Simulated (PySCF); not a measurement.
# HI (hydrogen iodide): BLYP/def2-TZVPPD (core potential)

Aim: the vertical electron affinity of HI (hydrogen iodide) at BLYP/def2-TZVPPD (core potential), from 2 runs. The job is set up through a Python script.

The calculation is run with PySCF 2.14.0.

5 further runs of the same task are left out: 1 that didn't finish, 4 set aside as unsound or not needed. Runs told in other sessions of the task aren't counted.

**Experimental background.**

From NIST CCCBDB, for the gas: dipole moment 0.45 D.

The results are compared with them further down.

## (1) The system as given

HI: 2 atoms, total charge 0, spin state singlet. SMILES: `I`. The shape is that of a PBE0-D4/def2-TZVP optimisation.

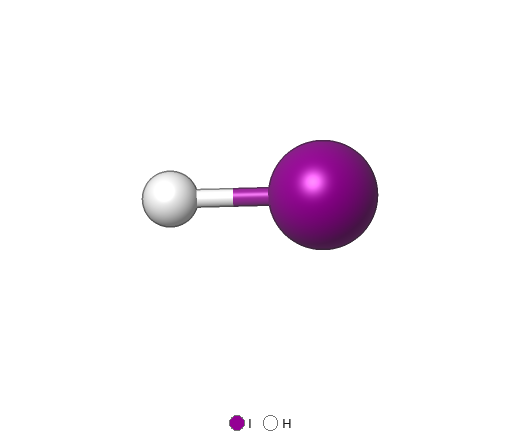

The structure, seen from a chosen angle (iodine purple, hydrogen white).

## (2) The energy at BLYP/def2-TZVPPD (core potential)

calc.py

```python
from pyscf import gto, dft

system = gto.Mole()
system.atom = [
    ('I', (-0.683900, 0.245800, -0.346200)),
    ('H', (0.683900, -0.245800, 0.346200)),
]
system.basis = 'def2-tzvppd'
system.spin = 0
system.verbose = 4
system.ecp = {'I': 'def2-svp'}
system.charge = 0
system.max_memory = 1860
system.build()

calc0 = dft.RKS(system, xc='blyp')
calc0.grids.level = 5
calc0.conv_tol = 1e-10
calc0.kernel()
if not calc0.converged:
    calc0 = calc0.newton().run(calc0.mo_coeff, calc0.mo_occ)

etot = calc0.e_tot
print('Final energy', etot)
```

The run is started by

```sh
OMP_NUM_THREADS=1 python calc.py
```

What it wrote:

```text
PySCF version 2.14.0

[INPUT] num. atoms = 2
[INPUT] num. electrons = 26
[INPUT] charge = 0
[INPUT] spin (= nelec alpha-beta = 2S) = 0
[INPUT] symmetry False subgroup None
[INPUT] Mole.unit = angstrom
[INPUT] Symbol           X                Y                Z      unit          X                Y                Z       unit  Magmom
[INPUT]  1 I     -0.683900000000   0.245800000000  -0.346200000000 AA   -1.292383696590   0.464494681418  -0.654223184324 Bohr   0.0
[INPUT]  2 H      0.683900000000  -0.245800000000   0.346200000000 AA    1.292383696590  -0.464494681418   0.654223184324 Bohr   0.0

nuclear repulsion = 8.21725116847682
number of shells = 26
number of NR pGTOs = 123
number of NR cGTOs = 76
basis = def2-tzvppd
ecp = {'I': 'def2-svp'}

******** <class 'pyscf.dft.rks.RKS'> ********
method = RKS
initial guess = minao
damping factor = 0
level_shift factor = 0
DIIS = <class 'pyscf.scf.diis.CDIIS'>
diis_start_cycle = 1
diis_space = 8
diis_damp = 0
SCF conv_tol = 1e-10
SCF conv_tol_grad = None
SCF max_cycles = 50
direct_scf = True
direct_scf_tol = 1e-13
XC library pyscf.dft.libxc version 7.0.0
    S. Lehtola, C. Steigemann, M. J.T. Oliveira, and M. A.L. Marques.,  SoftwareX 7, 1–5 (2018)
XC functionals = blyp
    A. D. Becke.,  Phys. Rev. A 38, 3098 (1988)
    C. Lee, W. Yang, and R. G. Parr.,  Phys. Rev. B 37, 785 (1988)
    B. Miehlich, A. Savin, H. Stoll, and H. Preuss.,  Chem. Phys. Lett. 157, 200 (1989)
radial grids:
    Treutler-Ahlrichs [JCP 102, 346 (1995); DOI:10.1063/1.469408] (M4) radial grids

becke partition: Becke, JCP 88, 2547 (1988); DOI:10.1063/1.454033
pruning grids: <function nwchem_prune>
grids dens level: 5
symmetrized grids: False
atomic radii adjust function: <function treutler_atomic_radii_adjust>
small_rho_cutoff = 0
Set gradient conv threshold to 1e-05
Initial guess from minao.
tot grids = 70368
init E= -256.235051106426
  HOMO = -1.06117710153348  LUMO = -0.630589710053726  gap/eV = 11.71688
cycle= 1 E= -296.214481982868  delta_E=  -40  |g|= 3.69  |ddm|= 19.4
  HOMO = -0.0107214996096006  LUMO = 0.0186266172016722  gap/eV = 0.79860
cycle= 2 E= -294.644160405434  delta_E= 1.57  |g|= 4.57  |ddm|= 9.36
  HOMO = -0.371525920120845  LUMO = -0.13262714315953  gap/eV = 6.50077
cycle= 3 E= -298.181374471907  delta_E= -3.54  |g|= 0.473  |ddm|= 4.47
  HOMO = -0.222206484118569  LUMO = -0.0684342110114597  gap/eV = 4.18436
cycle= 4 E= -298.146141738504  delta_E= 0.0352  |g|= 0.679  |ddm|= 1.12
  HOMO = -0.22391888952333  LUMO = -0.0528902451174398  gap/eV = 4.65393
cycle= 5 E= -298.249150323864  delta_E= -0.103  |g|= 0.0834  |ddm|= 0.561
  HOMO = -0.242914996609468  LUMO = -0.0631628752561655  gap/eV = 4.89130
cycle= 6 E= -298.251337458827  delta_E= -0.00219  |g|= 0.0071  |ddm|= 0.151
  HOMO = -0.243617278034662  LUMO = -0.0650567150518757  gap/eV = 4.85888
cycle= 7 E= -298.251349880244  delta_E= -1.24e-05  |g|= 0.00382  |ddm|= 0.0136
  HOMO = -0.243438880653577  LUMO = -0.0646326198447342  gap/eV = 4.86557
cycle= 8 E= -298.251355993639  delta_E= -6.11e-06  |g|= 0.00025  |ddm|= 0.00522
  HOMO = -0.24345776159605  LUMO = -0.064631781970812  gap/eV = 4.86610
cycle= 9 E= -298.251356007011  delta_E= -1.34e-08  |g|= 3.79e-05  |ddm|= 0.000318
  HOMO = -0.2434586128948  LUMO = -0.0646352102057426  gap/eV = 4.86603
cycle= 10 E= -298.251356007309  delta_E= -2.98e-10  |g|= 2.94e-06  |ddm|= 3.6e-05
  HOMO = -0.243459482552317  LUMO = -0.0646356021137677  gap/eV = 4.86605
cycle= 11 E= -298.251356007313  delta_E= -3.47e-12  |g|= 4.83e-07  |ddm|= 5.09e-06
  HOMO = -0.243459539794587  LUMO = -0.0646356459051258  gap/eV = 4.86605
Extra cycle  E= -298.251356007312  delta_E= 6.82e-13  |g|= 7.8e-07  |ddm|= 1.06e-06
converged SCF energy = -298.251356007312
Final energy -298.25135600731215
```

Run time: 4.5 s. Hardware: 1 thread of Arm Neoverse V2, shared host; peak memory 0.34 GiB.

## (3) The doublet anion, same level

input.py

```python
from pyscf import gto, dft

system = gto.Mole()
system.atom = 'I -0.683900 0.245800 -0.346200; H 0.683900 -0.245800 0.346200'
system.charge = -1
system.verbose = 4
system.spin = 1
system.max_memory = 1860
system.basis = 'def2-tzvppd'
system.ecp = {'I': 'def2-svp'}
system.build()

calc0 = dft.UKS(system)
calc0.xc = 'blyp'
calc0.grids.level = 5
calc0.conv_tol = 1e-10
calc0.kernel()
if not calc0.converged:
    calc0 = calc0.newton().run(calc0.mo_coeff, calc0.mo_occ)

e_final = calc0.e_tot
print('Final energy', e_final)
```

The run is started by

```sh
OMP_NUM_THREADS=1 python input.py
```

What it wrote:

```text
PySCF version 2.14.0

[INPUT] num. atoms = 2
[INPUT] num. electrons = 27
[INPUT] charge = -1
[INPUT] spin (= nelec alpha-beta = 2S) = 1
[INPUT] symmetry False subgroup None
[INPUT] Mole.unit = angstrom
[INPUT] Symbol           X                Y                Z      unit          X                Y                Z       unit  Magmom
[INPUT]  1 I     -0.683900000000   0.245800000000  -0.346200000000 AA   -1.292383696590   0.464494681418  -0.654223184324 Bohr   0.0
[INPUT]  2 H      0.683900000000  -0.245800000000   0.346200000000 AA    1.292383696590  -0.464494681418   0.654223184324 Bohr   0.0

nuclear repulsion = 8.21725116847682
number of shells = 26
number of NR pGTOs = 123
number of NR cGTOs = 76
basis = def2-tzvppd
ecp = {'I': 'def2-svp'}

******** <class 'pyscf.dft.uks.UKS'> ********
method = UKS
initial guess = minao
damping factor = 0
level_shift factor = 0
DIIS = <class 'pyscf.scf.diis.CDIIS'>
diis_start_cycle = 1
diis_space = 8
diis_damp = 0
SCF conv_tol = 1e-10
SCF conv_tol_grad = None
SCF max_cycles = 50
direct_scf = True
direct_scf_tol = 1e-13
number electrons alpha = 14  beta = 13
XC library pyscf.dft.libxc version 7.0.0
    S. Lehtola, C. Steigemann, M. J.T. Oliveira, and M. A.L. Marques.,  SoftwareX 7, 1–5 (2018)
XC functionals = blyp
    A. D. Becke.,  Phys. Rev. A 38, 3098 (1988)
    C. Lee, W. Yang, and R. G. Parr.,  Phys. Rev. B 37, 785 (1988)
    B. Miehlich, A. Savin, H. Stoll, and H. Preuss.,  Chem. Phys. Lett. 157, 200 (1989)
radial grids:
    Treutler-Ahlrichs [JCP 102, 346 (1995); DOI:10.1063/1.469408] (M4) radial grids

becke partition: Becke, JCP 88, 2547 (1988); DOI:10.1063/1.454033
pruning grids: <function nwchem_prune>
grids dens level: 5
symmetrized grids: False
atomic radii adjust function: <function treutler_atomic_radii_adjust>
small_rho_cutoff = 0
Set gradient conv threshold to 1e-05
tot grids = 70368
init E= -256.235051106426
[... the frontier-level lines of each cycle are left out ...]


cycle= 1 E= -295.910935131084  delta_E= -39.7  |g|= 2.69  |ddm|= 13.8
cycle= 2 E= -291.705557778394  delta_E= 4.21  |g|= 3.57  |ddm|= 8.51
cycle= 3 E= -298.057490625145  delta_E= -6.35  |g|= 0.363  |ddm|= 6.25
cycle= 4 E= -297.908539374285  delta_E= 0.149  |g|= 0.562  |ddm|= 4.27
cycle= 5 E= -298.221202197351  delta_E= -0.313  |g|= 0.0724  |ddm|= 4.35
cycle= 6 E= -298.214674825019  delta_E= 0.00653  |g|= 0.105  |ddm|= 2.28
cycle= 7 E= -298.223768777394  delta_E= -0.00909  |g|= 0.019  |ddm|=  1.9
cycle= 8 E= -298.224054024371  delta_E= -0.000285  |g|= 0.00776  |ddm|= 0.435
cycle= 9 E= -298.224126657611  delta_E= -7.26e-05  |g|= 0.00128  |ddm|= 0.142
cycle= 10 E= -298.224128639975  delta_E= -1.98e-06  |g|= 0.000444  |ddm|= 0.0313
cycle= 11 E= -298.224128922403  delta_E= -2.82e-07  |g|= 3.8e-05  |ddm|= 0.00658
cycle= 12 E= -298.224128920891  delta_E= 1.51e-09  |g|= 5.27e-05  |ddm|= 0.0024
cycle= 13 E= -298.224128924773  delta_E= -3.88e-09  |g|= 1.44e-05  |ddm|= 0.0013
cycle= 14 E= -298.224128924953  delta_E= -1.79e-10  |g|= 7.96e-06  |ddm|= 0.00017
cycle= 15 E= -298.224128925016  delta_E= -6.37e-11  |g|= 3.8e-06  |ddm|= 0.000153
Extra cycle  E= -298.224128924903  delta_E= 1.14e-10  |g|= 1.17e-05  |ddm|= 0.0003
converged SCF energy = -298.224128924903  <S^2> = 0.75135263  2S+1 = 2.0013522
Final energy -298.2241289249026
```

Run time: 9.3 s. Hardware: 1 thread of Arm Neoverse V2, shared host; peak memory 0.35 GiB.

## (4) What came out

At BLYP/def2-TZVPPD (core potential):

| quantity | value |
| --- | --- |
| singlet HI: total energy | -298.25136 Eh |
| singlet HI: dipole moment | 0.36 D |
| singlet HI: HOMO energy | -6.62 eV |
| singlet HI: LUMO energy | -1.76 eV |
| singlet HI: HOMO–LUMO gap | 4.87 eV |
| doublet anion: total energy | -298.22413 Eh |
| doublet anion: HOMO energy (highest over α and β) | 2.97 eV |
| doublet anion: LUMO energy (lowest over α and β) | 3.29 eV |
| doublet anion: ⟨S²⟩ | 0.751 |
| vertical electron affinity (to the doublet anion) | -0.741 eV |

In words: The anion lies 0.74 eV (71.5 kJ/mol) above the neutral: the electron isn't bound at this level, and such a value depends on the basis. At BLYP/def2-TZVPPD: The measured dipole moment is 0.45 D (NIST CCCBDB); the computed value is 0.09 D (19 %) too low. The HOMO (doublet anion) lies at positive energy, 2.97 eV, from the functional's self-interaction, a short basis or an electron that isn't bound; only total energies against the neutral tell.
